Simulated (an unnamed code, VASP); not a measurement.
# Cross-check of Cu3N between VASP and the unnamed code

Aim: how closely do two programs agree when they are given the same cell, functional and k mesh?

Main program and level: unnamed code; plane waves, with VASP 6.6.1 beside it; relaxation of cell and atoms at PBE and relaxation of cell and atoms at PBE with D3(BJ).

## Step 1: Starting point

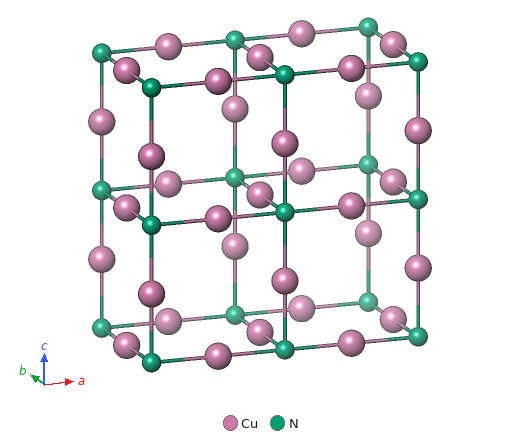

Start, viewed slightly off an axis; copper pink, nitrogen teal. 2×1×2 cells are drawn. Some periodic images of atoms are drawn too.

## Step 2: unnamed code: relaxation of cell and atoms, PBE

The unnamed code runs on its default PAW (the set named soft_2) files.

The relaxed volume is the usual yardstick between codes: its relative difference is about their pressure difference at one cell divided by the bulk modulus.

File input.yaml:

```yaml
crystal:
  lattice:
    - [3.814, 0.0, 0.0]
    - [0.0, 3.814, 0.0]
    - [0.0, 0.0, 3.814]
  atoms:
    - { symbol: Cu, position: [0.5, 0.0, 0.0] }
    - { symbol: Cu, position: [0.0, 0.5, 0.0] }
    - { symbol: Cu, position: [0.0, 0.0, 0.5] }
    - { symbol: "N", position: [0.0, 0.0, 0.0] }
hamiltonian:
  xc: pbe
  pseudopotentials: { kind: paw }
kpoints:
  mp_grid: { grid: [6, 6, 6] }
scf:
  occupations: { method: fermi_dirac, width: 0.05 }
relax:
  f_tol: 0.01
  max_steps: 60
  cell: { stress_tol: 0.05 }
output:
  forces: true
  stress: true
  write_density: true
  write_potential: true
  elf: true
  volumetric_format: npy
```

Launch:

```bash
$ dft run input.yaml --threads 4 --pin off --max-ram 9216MiB --backend cpu --events-out ev --progress --plain --runs-dir out
```

Numbers of over 12 decimals in the logs are rounded to 6 here.

What it wrote:

```text
Engine: dft, aarch64-unknown-linux-gnu
Pseudopotentials: kind: paw
Pseudopotential: Cu, paw, valence charge 19, recommended cutoff 420 eV (normal), Cu.paw
Pseudopotential: N, paw, valence charge 5, recommended cutoff 420 eV (normal), N.paw
Functional definition: PBE
  parameter kappa = 0.804
  parameter beta = 0.066725
  exchange = pbe_x(kappa = kappa, mu = beta*pi^2/3)
  correlation = pbe_c(beta = beta)
Crystal: 4 atoms, lattice volume = 55.481 Å³
Basis set: ecut = 420 eV, 1045 PW (Γ), exchange–correlation on 54×54×54 points (8 copies of the dense FFT grid, shifted against one another)
Bands: 38, of which v1, the nominal top of the filled ones, is band 31 counted from 1 (30 counted from 0)
Symmetry: 48 space group operations
Space group: Pm-3m (ITA 221), of the structure as read, at distance tolerance 3.8e-5 Å
k-points: 20 of 216
Non-local potential: Cu, projectors of the file, l = 0: 3, l = 1: 2, l = 2: 3, l = 3: 1
Non-local potential: N, projectors of the file, l = 0: 2, l = 1: 2, l = 2: 1
PAW form: soft (Blöchl's): semilocal exchange-correlation on the pseudo side does not see the compensation charge
PAW one-centre angular grid: Cu, 590 points (default); XC on 64 Gauss nodes
PAW one-centre angular grid: N, 110 points (default); XC on 64 Gauss nodes
Initial density: superposition of atomic densities (neutral atoms: chi_scale 0, normalization atom), corrected by the library's trained network
Initial wavefunctions: pseudopotential atomic-orbital guess
Functional: x = pbe(κ = 0.804, μ = 0.219515), c = pbe(β = 0.066725)
SCF iter   1: F=—  HF=-20258.323980 eV  |F-HF|=—  |Δ(HF+E_count)|=         —  Δρ=3.72e-3  dr2=4.05e-3  ethr=1.77e-3  ⟨swp⟩=6.2  Hψ=2674  notcnv=0  defer=5
preconditioner: auto → Resta (q_TF=auto, 2.779 Å⁻¹)  ε∞=11.1  [insulator: Δε(μ)=0.200 eV  Ē_g=9.687 eV  σ=0.050 eV  W_gap=0.76  n_scr=18 (ndim 8)  ℏωp=30.7 eV  f_vac=0.125  D(μ)=0.15/eV (n_scr^D=0)  ε∞_Penn≈11.1]
SCF iter   2: F=—  HF=-20258.324218 eV  |F-HF|=—  |Δ(HF+E_count)|=   2.38e-4  Δρ=2.02e-3  dr2=8.45e-4  ethr=6.53e-6  ⟨swp⟩=2.0  Hψ=1391  notcnv=0  defer=11
SCF iter   3: F=—  HF=-20258.323992 eV  |F-HF|=—  |Δ(HF+E_count)|=   2.26e-4  Δρ=1.15e-3  dr2=4.19e-4  ethr=1.36e-6  ⟨swp⟩=2.0  Hψ=1289  notcnv=0  defer=11
SCF iter   4: F=—  HF=-20258.323993 eV  |F-HF|=—  |Δ(HF+E_count)|=   1.10e-6  Δρ=4.25e-4  dr2=5.03e-5  ethr=6.76e-7  ⟨swp⟩=2.2  Hψ=906  notcnv=0  defer=11
SCF iter   5: F=—  HF=-20258.323994 eV  |F-HF|=—  |Δ(HF+E_count)|=   4.96e-7  Δρ=1.68e-4  dr2=8.57e-6  ethr=8.11e-8  ⟨swp⟩=2.0  Hψ=1048  notcnv=0  defer=11
SCF iter   6: F=—  HF=-20258.324000 eV  |F-HF|=—  |Δ(HF+E_count)|=   6.75e-6  Δρ=3.55e-5  dr2=7.23e-7  ethr=1.38e-8  ⟨swp⟩=2.1  Hψ=1036  notcnv=0  defer=11
SCF iter   7: F=—  HF=-20258.324001 eV  |F-HF|=—  |Δ(HF+E_count)|=   9.36e-7  Δρ=1.85e-5  dr2=2.01e-7  ethr=1.17e-9  ⟨swp⟩=2.0  Hψ=1007  notcnv=0  defer=11
SCF iter   8: F=-20258.324002 eV  HF=-20258.324002 eV  |F-HF|=1.29e-8  |Δ(HF+E_count)|=   2.44e-7  Δρ=3.42e-6  dr2=1.35e-8  ethr=1.61e-10  ⟨swp⟩=8.1  Hψ=4547  notcnv=0
SCF 1 converged in 8 iterations: F = -20258.324002 eV  dr2 = 1.35e-8
  greatest PAW one-centre occupation: 1.000 electrons in one spin orbital (limit 2), on the Cu atom at site 0 (counted from 0), in its partial waves of l = 0
relax step   1: F+E_penalty+E_count = -20258.32400154 eV  Δ(F+E_penalty+E_count) = +0.000e0 eV  max|allowed force component| = 3.363e-29 eV/Å  Δτ_max = 0.0000 Å  P = +1.356 GPa  Ω = 55.481 Å³  (8 SCF iters, dr2 threshold 1.00e-7 eV, accepted)
[...]
relax step   2: F+E_penalty+E_count = -20258.32536171 eV  Δ(F+E_penalty+E_count) = -1.360e-3 eV  max|allowed force component| = 8.349e-30 eV/Å  Δτ_max = 0.0000 Å  P = +0.768 GPa  Ω = 55.748 Å³  energy of the carried Pulay correction = -4.105e-4 eV  (6 SCF iters, dr2 threshold 4.00e-7 eV, accepted)
[...]
relax step   3: F+E_penalty+E_count = -20258.32568051 eV  Δ(F+E_penalty+E_count) = -3.188e-4 eV  max|allowed force component| = 1.128e-28 eV/Å  Δτ_max = 0.0000 Å  P = +0.014 GPa  Ω = 56.102 Å³  energy of the carried Pulay correction = -9.501e-4 eV  (6 SCF iters, dr2 threshold 4.00e-7 eV, accepted)
[...]
relax step   4: F+E_penalty+E_count = -20258.32669614 eV  Δ(F+E_penalty+E_count) = -1.016e-3 eV  max|allowed force component| = 4.917e-29 eV/Å  Δτ_max = 0.0000 Å  P = +0.031 GPa  Ω = 56.102 Å³  stress off target by 3.07e-2 GPa  SCF on the basis re-selected at this cell (its energy is not comparable with the rows above)  (8 SCF iters)
basis re-selected at this cell: Δ(F+E_penalty+E_count) = -1.016e-3 eV, ΔP = +0.017 GPa vs the last step (what re-selecting the basis moved, of the pressure what is left beyond the Pulay correction that the steps carried, after the strain that the cell walked since its last selection, with what the two solves' SCF thresholds leave and, on support functions, any second-order correction that the steps lacked; it is no m [...]
SCF converged after 8 iterations
Free energy (F): -20258.326696 eV
Harris-Foulkes:  -20258.326696 eV  (|F-HF|=0.00e0)
Internal energy: -20258.325338 eV  (E = F + TS)
E sigma→0 (E₀):  -20258.326017 eV
Entropy (-TS):   -0.001358 eV (-0.339 meV/atom)
Fermi energy:    11.106101 eV
--- Per-component energies (eV) ---
  E_band       = -1398.069777
  E_kinetic    = 1027.294660
  E_local      = -15504.816492  (includes V_loc(G=0)·N_el)
  E_nonlocal   = 1226.472578
  E_hartree    = 6830.078902
  E_xc         = -324.892827
  E_vxc        = -417.920136  (∫ρ·V_xc dr)
  E_paw        = -5124.070556  (= ΣΔE_a)
  E_vpaw       = -1389.259484  (= ΣTr[D̂ρ^β])
  E_aug_tail   = 0.000953  (compensation charges beyond the density's cutoff)
  E_ewald      = -8388.392556
  E_smearing   = -0.001358  (= −TS)
  E_closure    = -0.000000  (closes the sum)
  Σ components = -20258.326696   (vs F -20258.326696, Δ=0.00e0)
--- Forces (eV/Å), atoms counted from 1 ---
  atom   1  Cu     0.00000000     0.00000000     0.00000000
  atom   2  Cu    -0.00000000     0.00000000     0.00000000
  atom   3  Cu     0.00000000    -0.00000000    -0.00000000
  atom   4  N     -0.00000000    -0.00000000    -0.00000000
  max |Σ_I F_I| component: 4.94e-29 eV/Å
--- Stress (GPa, compression-positive) ---
        0.030729      -0.000000      -0.000000
       -0.000000       0.030729      -0.000000
       -0.000000      -0.000000       0.030729
  P = ⅓ Tr σ = 0.0307 GPa (0.307 kbar)
--- Band table (eV; the first three rows and the last of 20) ---
  k-point 0: bands = [... 27 lower, 9.2158, 9.2158, 9.2158, 9.2621, 11.9604, 16.2004, 16.2004, 17.5404, ... 3 higher]
  k-point 1: bands = [... 27 lower, 9.1949, 9.2159, 9.2916, 9.2916, 12.2470, 15.2059, 16.3679, 17.6682, ... 3 higher]
  k-point 2: bands = [... 27 lower, 9.0142, 9.2161, 9.4905, 9.4905, 12.5431, 14.4206, 16.9043, 17.9640, ... 3 higher]
  k-point 19: bands = [... 27 lower, 9.1778, 10.9930, 10.9930, 10.9930, 11.8144, 11.8144, 11.8144, 17.1348, ... 3 higher]
--- Relaxed structure (3 steps of the walk, 3 accepted, 1 SCFs on fresh bases) ---
  F+E_penalty+E_count = -20258.32669614 eV   max|allowed force component| = 4.917e-29 eV/Å   (the final SCF, on the basis selected at the relaxed cell)
  cell:  # Å, volume = 56.1018 Å³
    - [3.828180, 0, 0]
    - [0, 3.828180, 0.0]
    - [0, 0.0, 3.828180]
  atoms:
    - { symbol: Cu, position: [0.500000, 0, 0] }
    - { symbol: Cu, position: [0, 0.500000, 0] }
    - { symbol: Cu, position: [0, 0, 0.500000] }
    - { symbol: N, position: [0, 0, 0] }
```

The job ended after 3.1 s (4 threads of Arm Neoverse V1, shared host; peak memory 0.37 GiB).

## Step 3: VASP: relaxation of cell and atoms, PBE

The same cell, functional, mesh and smearing now go to VASP, with its own data sets and cutoff.

Lines of VASP's logs that name or quote its potential files are left out.

File INCAR:

```
SYSTEM = Cu3N
PREC = Accurate
ENCUT = 560
EDIFF = 1E-06
NELM = 100
ISMEAR = -1
SIGMA = 0.05
LREAL = .FALSE.
ALGO = Normal
GGA = PE
NBANDS = 25
LASPH = .TRUE.
LORBIT = 11
LWAVE = .FALSE.
LCHARG = .FALSE.
KPAR = 2
IBRION = 2
NSW = 60
ISIF = 3
EDIFFG = -0.01
```

File POSCAR:

```
Cu3N
1.0
    3.8140000000      0.0000000000      0.0000000000
    0.0000000000      3.8140000000      0.0000000000
    0.0000000000      0.0000000000      3.8140000000
Cu N
3 1
Direct
    0.5000000000      0.0000000000      0.0000000000
    0.0000000000      0.5000000000      0.0000000000
    0.0000000000      0.0000000000      0.5000000000
    0.0000000000      0.0000000000      0.0000000000
```

File KPOINTS:

```
Automatic mesh
0
Gamma
6 6 6
0 0 0
```

Potentials, in the order of the species: Cu and N (PBE family, release 64).

Launch:

```bash
$ mpirun -np 2 vasp_std
```

What it wrote:

```text
[banner, memory and clock lines left out]
running    2 mpi-ranks, on    1 nodes
 distrk:  each k-point on    1 cores,    2 groups
 distr:  one band on    1 cores,    1 groups

 POSCAR found type information on POSCAR CuN
 POSCAR found :  2 types and       4 ions
 LDA part: xc-table for (Slater+PW92), standard interpolation
 POSCAR, INCAR and KPOINTS ok, starting setup
 FFT: planning ... GRIDC
 FFT: planning ... GRID_SOFT
 FFT: planning ... GRID
 WAVECAR not read
 entering main loop
       N       E                     dE             d eps       ncg     rms          rms(c)
DAV:   1     0.299637002049E+03    0.29964E+03   -0.18531E+04  1008   0.255E+03
DAV:   2     0.137394394874E+02   -0.28590E+03   -0.27562E+03  1001   0.400E+02
DAV:   3    -0.216699613705E+02   -0.35409E+02   -0.34153E+02  1384   0.171E+02
DAV:   4    -0.229866227240E+02   -0.13167E+01   -0.13021E+01  1454   0.351E+01
DAV:   5    -0.229989220840E+02   -0.12299E-01   -0.12290E-01  1402   0.345E+00    0.158E+01
DAV:   6    -0.207896208509E+02    0.22093E+01   -0.42324E+01  1330   0.145E+02    0.102E+01
DAV:   7    -0.183771377768E+02    0.24125E+01   -0.10346E+01  1198   0.815E+01    0.255E+00
DAV:   8    -0.184039026593E+02   -0.26765E-01   -0.75057E-01  1341   0.665E+00    0.143E+00
DAV:   9    -0.183793402235E+02    0.24562E-01   -0.37922E-02  1358   0.286E+00    0.322E-01
DAV:  10    -0.183781966324E+02    0.11436E-02   -0.11926E-02  1388   0.176E+00    0.148E-01
DAV:  11    -0.183779557892E+02    0.24084E-03   -0.24013E-03  1540   0.835E-01    0.670E-02
DAV:  12    -0.183778719884E+02    0.83801E-04   -0.50515E-04  1529   0.240E-01    0.146E-02
DAV:  13    -0.183778761361E+02   -0.41477E-05   -0.53149E-05  1158   0.649E-02    0.105E-02
DAV:  14    -0.183778757865E+02    0.34960E-06   -0.46660E-06  1055   0.224E-02
   1 F= -.18377876E+02 E0= -.18377145E+02  d E =-.183779E+02
 curvature:   0.00 expect dE= 0.000E+00 dE for cont linesearch  0.000E+00
 trial: gam= 0.00000 g(F)=  0.000E+00 g(S)=  0.190E-01 ort = 0.000E+00 (trialstep = 0.100E+01)
 search vector abs. value=  0.190E-01
 bond charge predicted
       N       E                     dE             d eps       ncg     rms          rms(c)
DAV:   1    -0.188900205180E+02   -0.51214E+00   -0.76744E+00  1030   0.578E+01    0.566E+00
DAV:   2    -0.185654891198E+02    0.32453E+00   -0.43668E+00  1077   0.476E+01    0.247E+00
DAV:   3    -0.183988005787E+02    0.16669E+00   -0.80899E-01  1060   0.220E+01    0.102E+00
DAV:   4    -0.183858634012E+02    0.12937E-01   -0.18643E-02  1433   0.272E+00    0.467E-01
DAV:   5    -0.183816770178E+02    0.41864E-02   -0.36359E-03  1668   0.134E+00    0.724E-02
DAV:   6    -0.183815847140E+02    0.92304E-04   -0.94753E-04  1396   0.337E-01    0.233E-02
DAV:   7    -0.183815917562E+02   -0.70422E-05   -0.75235E-05  1360   0.854E-02    0.140E-02
DAV:   8    -0.183815956668E+02   -0.39106E-05   -0.74223E-06  1324   0.479E-02    0.354E-03
DAV:   9    -0.183815956361E+02    0.30712E-07   -0.64327E-07   524   0.199E-02
   2 F= -.18381596E+02 E0= -.18381186E+02  d E =-.371985E-02
 trial-energy change:   -0.003720  1 .order   -0.004542   -0.019043    0.009958
 step:   0.6164(harm=  0.6566)  dis= 0.00000  next Energy=   -18.383552 (dE=-0.568E-02)
 bond charge predicted
       N       E                     dE             d eps       ncg     rms          rms(c)
DAV:   1    -0.184620167389E+02   -0.80421E-01   -0.11093E+00  1039   0.214E+01    0.231E+00
DAV:   2    -0.184216208168E+02    0.40396E-01   -0.74380E-01  1069   0.198E+01    0.114E+00
DAV:   3    -0.183854162410E+02    0.36205E-01   -0.15243E-01  1076   0.972E+00    0.334E-01
DAV:   4    -0.183841290679E+02    0.12872E-02   -0.27727E-03  1413   0.603E-01    0.198E-01
DAV:   5    -0.183834727077E+02    0.65636E-03   -0.74926E-04  1648   0.699E-01    0.417E-02
DAV:   6    -0.183834318325E+02    0.40875E-04   -0.23464E-04  1451   0.249E-01    0.818E-03
DAV:   7    -0.183834311492E+02    0.68332E-06   -0.22404E-05  1204   0.458E-02    0.538E-03
DAV:   8    -0.183834298612E+02    0.12879E-05   -0.66309E-07   628   0.154E-02    0.171E-03
DAV:   9    -0.183834295200E+02    0.34125E-06   -0.38963E-07   503   0.103E-02
   3 F= -.18383430E+02 E0= -.18382915E+02  d E =-.555373E-02
 curvature:  -0.32 expect dE=-0.911E-05 dE for cont linesearch -0.911E-05
 trial: gam=-0.03696 g(F)=  0.944E-66 g(S)=  0.281E-04 ort = 0.732E-03 (trialstep = 0.923E+00)
 search vector abs. value=  0.417E-07
 reached required accuracy - stopping structural energy minimisation
```

OUTCAR, selected parts (step 3):

```text
ion  position               nearest neighbor table
   1  0.500  0.000  0.000-   4 1.91   4 1.91   2 2.70   3 2.70   2 2.70   2 2.70   3 2.70   3 2.70
                             3 2.70   2 2.70
   2  0.000  0.500  0.000-   4 1.91   4 1.91   1 2.70   3 2.70   1 2.70   3 2.70   3 2.70   3 2.70
                             1 2.70   1 2.70
   3  0.000  0.000  0.500-   4 1.91   4 1.91   1 2.70   1 2.70   2 2.70   2 2.70   2 2.70   2 2.70
                             1 2.70   1 2.70
   4  0.000  0.000  0.000-   1 1.91   2 1.91   3 1.91   3 1.91   2 1.91   1 1.91

  LATTYP: Found a simple cubic cell.
 ALAT       =     3.8140000000

 Subroutine GETGRP returns: Found 48 space group operations
 (whereof 48 operations were pure point group operations)

The static configuration has the point symmetry O_h .

 Found     20 irreducible k-points:

   k-points           NKPTS =     20   k-points in BZ     NKDIM =     20   number of bands    NBANDS=     25

   dimension x,y,z NGX =    30 NGY =   30 NGZ =   30
   dimension x,y,z NGXF=    60 NGYF=   60 NGZF=   60

   ENCUT  =  560.0 eV  41.16 Ry    6.42 a.u.   7.36  7.36  7.36*2*pi/ulx,y,z

   NELECT =      38.0000    total number of electrons

 k-points in reciprocal lattice and weights: Automatic mesh
   0.00000000  0.00000000  0.00000000       0.005
   0.16666667  0.00000000  0.00000000       0.028
   0.33333333  0.00000000  0.00000000       0.028
   0.50000000  0.00000000  0.00000000       0.014
   0.16666667  0.16666667  0.00000000       0.056
   0.33333333  0.16666667  0.00000000       0.111
   0.50000000  0.16666667  0.00000000       0.056
   0.33333333  0.33333333  0.00000000       0.056
   0.50000000  0.33333333  0.00000000       0.056
[...]
0.50000000  0.50000000  0.33333333       0.028
   0.50000000  0.50000000  0.50000000       0.005

 average (electrostatic) potential at core
       1 -66.5035       2 -66.5035       3 -66.5035       4 -65.0817

 E-fermi :   4.8785

 k-point     1 :       0.0000    0.0000    0.0000
  band No.  band energies     occupation
    ...
     15       2.4530      2.00000
     16       2.9694      2.00000
     17       2.9694      2.00000
     18       2.9694      2.00000
     19       3.0033      2.00000
     20       5.6989      0.00000
     21       9.9688      0.00000
     22       9.9688      0.00000
     23      11.3272      0.00000
     24      11.3272      0.00000
    ...

 k-point     2 :       0.1667    0.0000    0.0000
  band No.  band energies     occupation
    ...
     15       2.5568      2.00000
     16       2.9375      2.00000
     17       2.9695      2.00000
     18       3.0479      2.00000
     19       3.0479      2.00000
     20       5.9892      0.00000
     21       8.9816      0.00000
     22      10.1379      0.00000
     23      11.4532      0.00000
     24      11.4532      0.00000
    ...

 k-point     3 :       0.3333    0.0000    0.0000
  band No.  band energies     occupation
    ...
     15       2.5058      2.00000
     16       2.7608      2.00000
     17       2.9697      2.00000
     18       3.2533      2.00000
     19       3.2533      2.00000
     20       6.2958      0.00000
     21       8.1866      0.00000
     22      10.6779      0.00000
     23      11.7418      0.00000
     24      11.7418      0.00000
    ...

  Total        0.0278847      0.0278847      0.0278847      0.0000000      0.0000000     -0.0000000
  in kB        0.7923682      0.7923682      0.7923682      0.0000000      0.0000000     -0.0000000
  external PRESSURE =       0.7923682 kB  Pullay stress =       0.0000000 kB

  energy-cutoff  :      560.00
  volume of cell :       56.38
      direct lattice vectors                 reciprocal lattice vectors
     3.834569700 -0.000000000  0.000000000     0.260785454  0.000000000  0.000000000
    -0.000000000  3.834569700  0.000000000     0.000000000  0.260785454  0.000000000
    -0.000000000 -0.000000000  3.834569700    -0.000000000 -0.000000000  0.260785454

 POSITION                                       TOTAL-FORCE (eV/Angst)
 -----------------------------------------------------------------------------------
      1.91728     -0.00000      0.00000         0.000000      0.000000      0.000000
     -0.00000      1.91728      0.00000         0.000000      0.000000      0.000000
     -0.00000     -0.00000      1.91728        -0.000000     -0.000000      0.000000
      0.00000      0.00000      0.00000         0.000000      0.000000      0.000000
 -----------------------------------------------------------------------------------
    total drift:                                0.000000      0.000000      0.000000

  FREE ENERGIE OF THE ION-ELECTRON SYSTEM (eV)
  ---------------------------------------------------
  free  energy   TOTEN  =       -18.3834295200 eV

  energy  without entropy=      -18.3823999672  energy(sigma->0) =      -18.38291474

 reached required accuracy - stopping structural energy minimisation

 total charge
# of ion       s       p       d       tot
------------------------------------------
    1        0.419   0.368   9.224  10.010
    2        0.419   0.368   9.224  10.010
    3        0.419   0.368   9.224  10.010
    4        1.202   2.506   0.000   3.708
--------------------------------------------------
tot          2.459   3.609  27.671  33.739

[... 3 further parts left out ...]
```

CONTCAR:

```
Cu3N
   1.00000000000000
     3.8345697002490162   -0.0000000000000000    0.0000000000000000
    -0.0000000000000000    3.8345697002490162    0.0000000000000000
    -0.0000000000000000   -0.0000000000000000    3.8345697002490162
  Cu              N
     3     1
Direct
     0.5000000000000000    0.0000000000000000    0.0000000000000000
     0.0000000000000000    0.5000000000000000    0.0000000000000000
     0.0000000000000000    0.0000000000000000    0.5000000000000000
     0.0000000000000000    0.0000000000000000    0.0000000000000000
```

## Step 4: Comparison

Known differences besides the PAW data sets themselves: both relaxations stop at a tolerance, which leaves soft axes loose, and VASP keeps its plane-wave basis; the data sets hold 62 valence electrons in the unnamed code (default PAW (the set named soft_2) files) and 38 in VASP; the cutoff is 420 eV in the unnamed code and 560 eV in VASP; the unnamed code adds a Pulay correction to the stress that steers its cell, VASP none. Total energies have different zeros and are not compared.

The two programs side by side:

```csv
quantity,unnamed code,VASP,difference
volume (Å³),56.10,56.38,-0.50 %
"edge a after relaxation, in the typed setting (Å)",3.828,3.835,-0.17 %
```

The walks stopped with 0.03 GPa left in the unnamed code and 0.08 GPa in VASP; each walk ends within a tolerance, so the volume difference is uncertain by about these residues over the bulk modulus, most in soft cells.

[end of part 1 of 2]

[Lines on the potential files, build, host, timing and source positions are cut from VASP's logs without a mark.]

[Logs are printed without paths, hosts, clocks, repeated set-up lines and the standing remarks that a program may print on its own settings, such as how far it seeks lower states.]

[Hosts, paths, dates, database ids (printed as entryN), source tags and the programs' standing remarks are cut or masked in the printed files.]
